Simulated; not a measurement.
**CH3BF2: trial inputs and their diagnosis**

Aim: try 3 inputs for CH3BF2 as typed, read how each ends, and find what has to change.

Computed with an electronic-structure code, Gaussian basis. Level: the settings change from run to run.

### 1 The relaxed structure

An earlier PBE0-D4 in a triple-zeta def2 set relaxation fixed the geometry.

7 atoms, charge 0, spin multiplicity 1.

Atoms are counted from 1 here; the program's logs count them from 0.

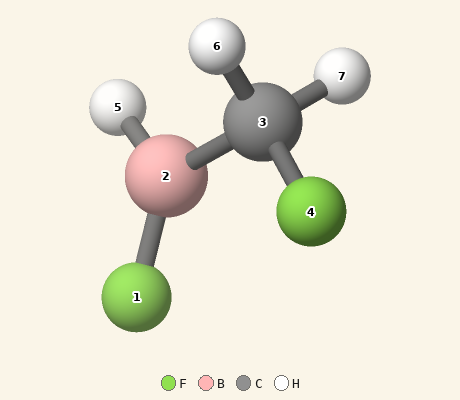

The structure; fluorine green, boron pink, carbon grey, hydrogen white; atoms are numbered from 1 in the order of the file.

### 2 Input 1

Input file in.yaml:

```yaml
crystal:
  periodic: [false, false, false]
  atoms:
    - {symbol: F, position_ang: [-1.734099, -0.034946, -0.799626]}
    - {symbol: B, position_ang: [-0.621556, 0.517310, -0.365728]}
    - {symbol: C, position_ang: [0.511748, -0.352692, 0.269640]}
    - {symbol: F, position_ang: [0.233756, -1.704428, 0.325046]}
    - {symbol: H, position_ang: [-0.496807, 1.706482, -0.469258]}
    - {symbol: H, position_ang: [0.722811, 0.006842, 1.287600]}
    - {symbol: H, position_ang: [1.445347, -0.206568, -0.293474]}
basis:
  gaussian: {orbitals: cc-pVTZ}
hamiltonian: {xc: {name: HF}}
correlation: {method: mp2, frozen_orbitals: {F: 0}}
accuracy: high
output: {forces: true}
```

On the command line:

```console
> dft run in.yaml --threads 2 --pin off --events-out ev --progress --plain --max-ram 4352MiB
```

The program printed:

```text
Functional definition: HF
  name "HF"
  cite "Fock, Z. Phys. 61, 126 (1930) doi:10.1007/BF01340294"
  parent pbe
  exchange = exact_x
  correlation = 0
Error: "frozen_orbitals" has no count for B
```

Wall time 0.05 s (2 threads of Arm Neoverse V1, shared host).

Diagnosis: Refused before any calculation. Frozen orbitals are typed for one element alone, and the program wants a count for each. To mend it, leave frozen_orbitals out, or give every element a count that its core really has.

### 3 Input 2

Input file in.yaml:

```yaml
crystal:
  periodic: [false, false, false]
  atoms:
    - {symbol: F, position_ang: [-1.942191, -0.039139, -0.895581]}
    - {symbol: B, position_ang: [-0.696142, 0.579387, -0.409615]}
    - {symbol: C, position_ang: [0.573157, -0.395015, 0.301997]}
    - {symbol: F, position_ang: [0.261807, -1.908960, 0.364051]}
    - {symbol: H, position_ang: [-0.556423, 1.911260, -0.525569]}
    - {symbol: H, position_ang: [0.809549, 0.007663, 1.442112]}
    - {symbol: H, position_ang: [1.618789, -0.231356, -0.328691]}
basis:
  gaussian: {orbitals: aug-cc-pVDZ}
magnetization: {spin_polarized: true, initial_magnetization: 3}
hamiltonian: {xc: {name: B97M-V}}
accuracy: high
output: {forces: true}
```

Same command.

The program printed:

```text
Error: a molecule whose nuclei and cores have a total charge of 32 cannot have a net charge of 0 together with 3 unpaired electrons
```

Run time: 0.05 s. Hardware: 2 threads of Arm Neoverse V1, shared host.

What is wrong: Refused before any calculation. The number of unpaired electrons doesn't fit the electron count. Its coordinates are also moved off the relaxed structure. To mend it, make charge and initial_magnetization agree: an even electron count takes an even number of unpaired electrons.

### 4 Input 3

Input file in.yaml:

```yaml
crystal:
  periodic: [false, false, false]
  atoms:
    - {symbol: F, position_ang: [-1.734099, -0.034946, -0.799626]}
    - {symbol: B, position_ang: [-0.621556, 0.517310, -0.365728]}
    - {symbol: C, position_ang: [0.511748, -0.352692, 0.269640]}
    - {symbol: F, position_ang: [0.233756, -1.704428, 0.325046]}
    - {symbol: H, position_ang: [-0.496807, 1.706482, -0.469258]}
    - {symbol: H, position_ang: [0.722811, 0.006842, 1.287600]}
    - {symbol: H, position_ang: [1.445347, -0.206568, -0.293474]}
basis:
  gaussian: {orbitals: STO-3G}
hamiltonian: {xc: {name: M06-2X}}
output: {forces: true}
```

Same command.

The program printed:

```text
Error: YAML parse error: error: line 13 column 19: hamiltonian.xc: no functional is named "M06-2X"; the names, which are not case-sensitive, are SVWN5, SPW92, PBE, PBE0, PBEsol, revPBE, revPBE0, RPBE, rPW86-PBE, HSE06, wPBEh, LC-wPBE, HISS, HF, BLYP, B3LYP, B3LYP5, BHLYP, CAM-B3LYP, r2SCAN, r2SCANh, r2SCAN0, r2SCAN50, B97, wB97, wB97X, wB97X-V, B97M-V, wB97M-V, B2PLYP, B2GP-PLYP, PBE0-DH, PBE-QIDH
  --> <input>:13:19
   |
11 | basis:
12 |   gaussian: {orbitals: STO-3G}
13 | hamiltonian: {xc: {name: M06-2X}}
   |                   ^ hamiltonian.xc: no functional is named "M06-2X"; the names, which are not case-sensitive, are SVWN5, SPW92, PBE, PBE0, PBEsol, revPBE, revPBE0, RPBE, rPW86-PBE, HSE06, wPBEh, LC-wPBE, HISS, HF, BLYP, B3LYP, B3LYP5, BHLYP, CAM-B3LYP, r2SCAN, r2SCANh, r2SCAN0, r2SCAN50, B97, wB97, wB97X, wB97X-V, B97M-V, wB97M-V, B2PLYP, B2GP-PLYP, PBE0-DH, PBE-QIDH
14 | output: {forces: true}
   |
```

Wall time 0.05 s (2 threads of Arm Neoverse V1, shared host).

**Diagnosis.** The program refused the input. The method's name isn't one that the program takes here. To mend it, name a functional that the program knows.

### 5 How the tries ended

```csv
input,level,ended,cause,time
1,MP2/cc-pVTZ,refused,"frozen orbitals are typed for one element alone, and the program wants a count for each",0.05 s
2,B97M-V/aug-cc-pVDZ,refused,the number of unpaired electrons doesn't fit the electron count,0.05 s
3,M06-2X/STO-3G,refused,the method's name isn't one that the program takes here,0.05 s
```

**Reading.** 3 refused. A refusal costs next to no computing time.
